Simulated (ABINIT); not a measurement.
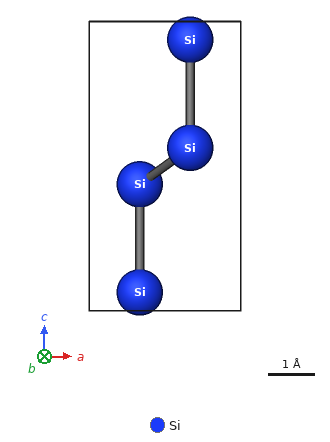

*The structure as given in the input (ball-and-stick view of the cell of the calculation, along the b axis). An atom can appear more than once, as a periodic image.*

Near neighbours in the periodic cell (some may lie outside the picture): Si has 4 Si at 2.35 to 2.37 Å.

Effective mass calculation of Si (part 1 of 2)

- system: Si (P6₃/mmc, 4 atoms in the cell)
- method: Kohn-Sham DFT of a periodic cell, LDA-PZ, PseudoDojo NC SR LDA v0.4 stringent, no spin polarisation (ABINIT 10.8.3)

The structure derives from a Materials Project entry.

Input
```
# Datasets
ndtset 3

# Pseudopotentials
pp_dirpath "./"
pseudos "Si.upf"

# Structure
acell 3*1.0 Angstrom
rprim
     3.8313174605     0.0000000000     0.0000000000
    -1.9156587303     3.3180182508     0.0000000000
     0.0000000000     0.0000000000     6.3326220002
ntypat 1
znucl 14
natom 4
typat 1 1 1 1
xred
            2/3            1/3   0.9369905000
            1/3            2/3   0.4369905000
            2/3            1/3   0.5630095000
            1/3            2/3   0.0630095000

# Plane-wave basis
ecut 12.0

# Exchange and correlation
ixc 2

# Bands and occupations
occopt 1

# SCF cycle
nstep 80
diemac 6.0
nnsclo 3

# Output
iomode 3
prteig 0
prtebands 0

# Dataset 1: ground state
kptopt1 1
ngkpt1 6 6 3
nshiftk1 1
shiftk1 0.0 0.0 0.0
nband1 8
tolvrs1 1.0e-14
prtden1 1
prtwf1 0

# Datasets 2 and 3: the band edges
kptopt2 0
nkpt2 2
kpt2
  0.0 0.0 0.0
  1/2 0.0 0.0
istwfk2 2*1
nband2 14
getden2 1
kptopt3 0
nkpt3 2
kpt3
  0.0 0.0 0.0
  1/2 0.0 0.0
istwfk3 2*1
nband3 14
getden3 1

# Dataset 2: bands at fixed density
iscf2 -2
nbdbuf2 2
tolwfr2 1.0e-20
nstep2 200

# Dataset 3: effective masses
iscf3 -3
getwfk3 2
rfelfd3 2
rfdir3 1 1 1
nqpt3 1
qpt3 0.0 0.0 0.0
tolwfr3 1.0e-20
nbdbuf3 2
nstep3 200
efmas3 1
efmas_bands3 7 8 9 9
efmas_calc_dirs3 1
efmas_n_dirs3 5
efmas_dirs3
  1 0 0
  0 1 0
  0 0 1
  1 1 0
  1 1 1
efmas_ntheta3 100
prtwf3 0
prtden3 0
prtpot3 0
```

Launch command:
```bash
abinit run.abi > log 2>&1
```

Log
```
.Version 10.8.3 of ABINIT
 DATASET    1 : space group P6_3/m m c (#194); Bravais hP (primitive hexag.)
================================================================================
 Values of the parameters that define the memory need for DATASET  1.
     intxc =       0    ionmov =       0      iscf =       7    lmnmax =       6
     lnmax =       6     mgfft =      40  mpssoang =       3    mqgrid =    3001
     natom =       4  nloc_mem =       1    nspden =       1   nspinor =       1
    nsppol =       1      nsym =      24    n1xccc =    2501    ntypat =       1
    occopt =       1   xclevel =       1
       mpw =        1087          nfft =       23040          nkpt =          14
================================================================================
================================================================================

 DATASET    2 : space group P6_3/m m c (#194); Bravais hP (primitive hexag.)
================================================================================
 Values of the parameters that define the memory need for DATASET  2.
     intxc =       0    ionmov =       0      iscf =      -2    lmnmax =       6
     lnmax =       6     mgfft =      40  mpssoang =       3    mqgrid =    3001
     natom =       4  nloc_mem =       1    nspden =       1   nspinor =       1
    nsppol =       1      nsym =      24    n1xccc =    2501    ntypat =       1
    occopt =       1   xclevel =       1
       mpw =        1099          nfft =       23040          nkpt =           2
================================================================================
================================================================================

 DATASET    3 : space group P6_3/m m c (#194); Bravais hP (primitive hexag.)
================================================================================
 Values of the parameters that define the memory need for DATASET  3 (RF).
     intxc =       0      iscf =      -3    lmnmax =      18     lnmax =       6
     mgfft =      40  mpssoang =       3    mqgrid =    3001     natom =       4
  nloc_mem =       1    nspden =       1   nspinor =       1    nsppol =       1
      nsym =      24    n1xccc =    2501    ntypat =       1    occopt =       1
   xclevel =       1
      nfft =       23040          nkpt =           2
================================================================================
================================================================================

--------------------------------------------------------------------------------
------------- Echo of variables that govern the present computation ------------
--------------------------------------------------------------------------------
 -outvars: echo values of preprocessed input variables --------
            acell      1.8897261259E+00  1.8897261259E+00  1.8897261259E+00 Bohr
              amu      2.80855000E+01
           diemac      6.00000000E+00
             ecut      1.20000000E+01 Hartree
           getden1          0
           getden2          1
           getden3          1
           getwfk1          0
           getwfk2          0
           getwfk3          2
             iscf1          7
             iscf2         -2
             iscf3         -3
              ixc           2
           jdtset        1    2    3
           kptopt1          1
           kptopt2          0
           kptopt3          0
         kptrlatt        6    0    0      0    6    0      0    0    3
          kptrlen1     3.59007637E+01
          kptrlen2     3.00000000E+01
          kptrlen3     3.00000000E+01
            natom           4
            nband1          8
            nband2         14
            nband3         14
           nbdbuf1          0
           nbdbuf2          2
           nbdbuf3          2
           ndtset           3
            ngfft          24      24      40
             nkpt1         14
             nkpt2          2
             nkpt3          2
           nnsclo           3
             nqpt1          0
             nqpt2          0
             nqpt3          1
            nstep1         80
            nstep2        200
            nstep3        200
             nsym          24
           ntypat           1
        optdriver1          0
        optdriver2          0
        optdriver3          1
           prtden1          1
           prtden2          1
           prtden3          0
        prtebands           0
           prteig           0
            prtwf1          0
            prtwf2          1
            prtwf3          0
           rfelfd1          0
           rfelfd2          0
           rfelfd3          2
            rprim      3.8313174605E+00  0.0000000000E+00  0.0000000000E+00
                      -1.9156587303E+00  3.3180182508E+00  0.0000000000E+00
                       0.0000000000E+00  0.0000000000E+00  6.3326220002E+00
           shiftk1     0.00000000E+00  0.00000000E+00  0.00000000E+00
           shiftk2     5.00000000E-01  5.00000000E-01  5.00000000E-01
           shiftk3     5.00000000E-01  5.00000000E-01  5.00000000E-01
          spgroup         194
           tolvrs1     1.00000000E-14
           tolvrs2     0.00000000E+00
           tolvrs3     0.00000000E+00
           tolwfr1     0.00000000E+00
           tolwfr2     1.00000000E-20
           tolwfr3     1.00000000E-20
            typat      1  1  1  1
           useylm1          0
           useylm2          0
           useylm3          1
           xangst      1.9156587302E+00  1.1060060836E+00  5.9336066543E+00
                      -3.3332940182E-11  2.2120121672E+00  2.7672956542E+00
                       1.9156587302E+00  1.1060060836E+00  3.5653263460E+00
                      -3.3332940182E-11  2.2120121672E+00  3.9901534592E-01
            xcart      3.6200703508E+00  2.0900485916E+00  1.1212891515E+01
                      -6.2990127915E-11  4.1800971832E+00  5.2294308958E+00
                       3.6200703508E+00  2.0900485916E+00  6.7374903435E+00
                      -6.2990127915E-11  4.1800971832E+00  7.5402972383E-01
             xred      6.6666666667E-01  3.3333333333E-01  9.3699050000E-01
                       3.3333333333E-01  6.6666666667E-01  4.3699050000E-01
                       6.6666666667E-01  3.3333333333E-01  5.6300950000E-01
                       3.3333333333E-01  6.6666666667E-01  6.3009500000E-02
            znucl       14.00000

================================================================================

 chkinp: Checking input parameters for consistency, jdtset=   1.

 chkinp: Checking input parameters for consistency, jdtset=   2.

 chkinp: Checking input parameters for consistency, jdtset=   3.

================================================================================
== DATASET  1 ==================================================================

--- !DatasetInfo
iteration_state: {dtset: 1, }
dimensions: {natom: 4, nkpt: 14, mband: 8, nsppol: 1, nspinor: 1, nspden: 1, mpw: 1087, }
cutoff_energies: {ecut:  12.0, pawecutdg:  -1.0, }
electrons: {nelect:   1.60000000E+01, charge:   0.00000000E+00, occopt:   1.00000000E+00, tsmear:   1.00000000E-02, }
meta: {optdriver: 0, ionmov: 0, optcell: 0, iscf: 7, paral_kgb: 0, }
...

 Exchange-correlation functional for the present dataset will be:
  LDA: Perdew-Zunger-Ceperley-Alder - ixc=2
  J.P.Perdew and A.Zunger, PRB 23, 5048 (1981)

 Real(R)+Recip(G) space primitive vectors, cartesian coordinates (Bohr,Bohr^-1):
 R(1)=  7.2401407  0.0000000  0.0000000  G(1)=  0.1381189  0.0797430  0.0000000
 R(2)= -3.6200704  6.2701458  0.0000000  G(2)=  0.0000000  0.1594859  0.0000000
 R(3)=  0.0000000  0.0000000 11.9669212  G(3)=  0.0000000  0.0000000  0.0835637
 Unit cell volume ucvol=  5.4325918E+02 bohr^3
 Angles (23,13,12)=  9.00000000E+01  9.00000000E+01  1.20000000E+02 degrees

 getcut: wavevector=  0.0000  0.0000  0.0000  ngfft=  24  24  40
         ecut(hartree)=     12.000   => boxcut(ratio)=   2.12573

--- Pseudopotential description ------------------------------------------------
- pspini: atom type   1  psp file is ./Si.upf
  14.00000   4.00000  180309                  znucl, zion, pspdat
12 -1012 2 -1 1510                            pspcod,pspxc,lmax,lloc,mmax
     nproj     2     2     2

   4.26882533E+02                                ecore*ucvol(ha*bohr**3)
--------------------------------------------------------------------------------

================================================================================

--- !BeginCycle
iteration_state: {dtset: 1, }
solver: {iscf: 7, nstep: 80, nline: 4, wfoptalg: 0, }
tolerances: {tolvrs: 1.00E-14, }
...

     iter   Etot(hartree)      deltaE(h)  residm     vres2
 ETOT  1  -17.046040787611    -1.705E+01 5.450E-04 9.802E+00
 ETOT  2  -17.051675863704    -5.635E-03 2.891E-07 1.120E-01
 ETOT  3  -17.051707913230    -3.205E-05 1.994E-09 4.639E-03
 ETOT  4  -17.051708898797    -9.856E-07 3.195E-12 4.503E-05
 ETOT  5  -17.051708907704    -8.907E-09 5.237E-15 8.814E-07
 ETOT  6  -17.051708907958    -2.539E-10 2.089E-17 8.594E-09
 ETOT  7  -17.051708907960    -2.057E-12 6.151E-20 1.975E-11
 ETOT  8  -17.051708907960     9.948E-14 2.076E-21 8.510E-14
 ETOT  9  -17.051708907960    -3.908E-14 1.773E-24 9.691E-16

 At SCF step    9       vres2   =  9.69E-16 < tolvrs=  1.00E-14 =>converged.

 Cartesian components of stress tensor (hartree/bohr^3)
  sigma(1 1)=  8.06206277E-05  sigma(3 2)=  0.00000000E+00
  sigma(2 2)=  8.06206276E-05  sigma(3 1)=  0.00000000E+00
  sigma(3 3)=  8.10477168E-05  sigma(2 1)=  2.30111491E-14

--- !ResultsGS
iteration_state: {dtset: 1, }
comment   : Summary of ground state results
lattice_vectors:
- [  7.2401407,   0.0000000,   0.0000000, ]
- [ -3.6200704,   6.2701458,   0.0000000, ]
- [  0.0000000,   0.0000000,  11.9669212, ]
lattice_lengths: [   7.24014,    7.24014,   11.96692, ]
lattice_angles: [ 90.000,  90.000, 120.000, ] # degrees, (23, 13, 12)
lattice_volume:   5.4325918E+02
convergence: {deltae: -3.908E-14, res2:  9.691E-16, residm:  1.773E-24, diffor: null, }
etotal    :  -1.70517089E+01
entropy   :   0.00000000E+00
fermie    :   1.80062915E-01
cartesian_stress_tensor: # hartree/bohr^3
- [  8.06206277E-05,   2.30111491E-14,   0.00000000E+00, ]
- [  2.30111491E-14,   8.06206276E-05,   0.00000000E+00, ]
- [  0.00000000E+00,   0.00000000E+00,   8.10477168E-05, ]
pressure_GPa:  -2.3761E+00
xred      :
- [  6.6667E-01,   3.3333E-01,   9.3699E-01, Si]
- [  3.3333E-01,   6.6667E-01,   4.3699E-01, Si]
- [  6.6667E-01,   3.3333E-01,   5.6301E-01, Si]
- [  3.3333E-01,   6.6667E-01,   6.3010E-02, Si]
cartesian_forces: # hartree/bohr
- [ -5.57857644E-29,  -3.75759138E-28,   4.05558744E-04, ]
- [ -0.00000000E+00,  -8.58878029E-29,   4.05558744E-04, ]
- [ -1.85952548E-29,   2.03983532E-28,  -4.05558744E-04, ]
- [  7.43810192E-29,   2.57663409E-28,  -4.05558744E-04, ]
force_length_stats: {min:   4.05558744E-04, max:   4.05558744E-04, mean:   4.05558744E-04, }
...

 Integrated electronic density in atomic spheres:
 ------------------------------------------------
 Atom  Sphere_radius  Integrated_density
    1        2.00000          1.81110286
    2        2.00000          1.81110286
    3        2.00000          1.81110286
    4        2.00000          1.81110286
================================================================================

 ----iterations are completed or convergence reached----

 Mean square residual over all n,k,spin=   63.100E-27; max=  17.725E-25
 reduced coordinates (array xred) for    4 atoms
       0.666666666667      0.333333333333      0.936990500000
       0.333333333333      0.666666666667      0.436990500000
       0.666666666667      0.333333333333      0.563009500000
       0.333333333333      0.666666666667      0.063009500000
 rms dE/dt=  2.8020E-03; max dE/dt=  4.8533E-03; dE/dt below (all hartree)
    1       0.000000000000      0.000000000000     -0.004853289550
    2       0.000000000000      0.000000000000     -0.004853289550
    3       0.000000000000     -0.000000000000      0.004853289550
    4      -0.000000000000     -0.000000000000      0.004853289550

 cartesian coordinates (angstrom) at end:
    1      1.91565873023333     1.10600608360000     5.93360665427840
    2     -0.00000000003333     2.21201216720000     2.76729565417840
    3      1.91565873023333     1.10600608360000     3.56532634602160
    4     -0.00000000003333     2.21201216720000     0.39901534592160

 cartesian forces (hartree/bohr) at end:
    1     -0.00000000000000    -0.00000000000000     0.00040555874422
    2     -0.00000000000000    -0.00000000000000     0.00040555874422
    3     -0.00000000000000     0.00000000000000    -0.00040555874422
    4      0.00000000000000     0.00000000000000    -0.00040555874422
 frms,max,avg= 2.3414945E-04 4.0555874E-04   0.000E+00  0.000E+00  0.000E+00 h/b

 cartesian forces (eV/Angstrom) at end:
    1     -0.00000000000000    -0.00000000000000     0.02085466912496
    2     -0.00000000000000    -0.00000000000000     0.02085466912496
    3     -0.00000000000000     0.00000000000000    -0.02085466912496
    4      0.00000000000000     0.00000000000000    -0.02085466912496
 frms,max,avg= 1.2040449E-02 2.0854669E-02   0.000E+00  0.000E+00  0.000E+00 e/A
 length scales=  1.889726125908  1.889726125908  1.889726125908 bohr
              =  1.000000000000  1.000000000000  1.000000000000 angstroms
 Fermi (or HOMO) energy (hartree) =   0.18006   Average Vxc (hartree)=  -0.34649
 Eigenvalues (hartree) for nkpt=  14  k points:
 kpt#   1, nband=  8, wtk=  0.00926, kpt=  0.0000  0.0000  0.0000 (reduced coord)
  -0.26815   -0.18412   -0.08604    0.12440    0.12440    0.16718    0.18006    0.18006
 prteigrs : prtvol=0 or 1, do not print more k-points.

--- !EnergyTerms
iteration_state     : {dtset: 1, }
comment             : Components of total free energy in Hartree
kinetic             :  6.14682788359773E+00
hartree             :  1.12318964081368E+00
xc                  : -6.19765195682340E+00
Ewald energy        : -1.67450768243342E+01
psp_core            :  7.85780610541265E-01
local_psp           : -4.78299818526453E+00
non_local_psp       :  2.61821992350930E+00
total_energy        : -1.70517089079602E+01
total_energy_eV     : -4.64000637248540E+02
band_energy         : -2.41577199489884E-01
...

 Cartesian components of stress tensor (hartree/bohr^3)
  sigma(1 1)=  8.06206277E-05  sigma(3 2)=  0.00000000E+00
  sigma(2 2)=  8.06206276E-05  sigma(3 1)=  0.00000000E+00
  sigma(3 3)=  8.10477168E-05  sigma(2 1)=  2.30111491E-14

-Cartesian components of stress tensor (GPa)         [Pressure= -2.3761E+00 GPa]
- sigma(1 1)=  2.37194076E+00  sigma(3 2)=  0.00000000E+00
- sigma(2 2)=  2.37194076E+00  sigma(3 1)=  0.00000000E+00
- sigma(3 3)=  2.38450615E+00  sigma(2 1)=  6.77011381E-10

================================================================================
== DATASET  2 ==================================================================
```

Run time: the ABINIT run behind this (4 atoms in its input) took 11 s on one thread of Arm Neoverse V1. The host was shared, so the time is rough.
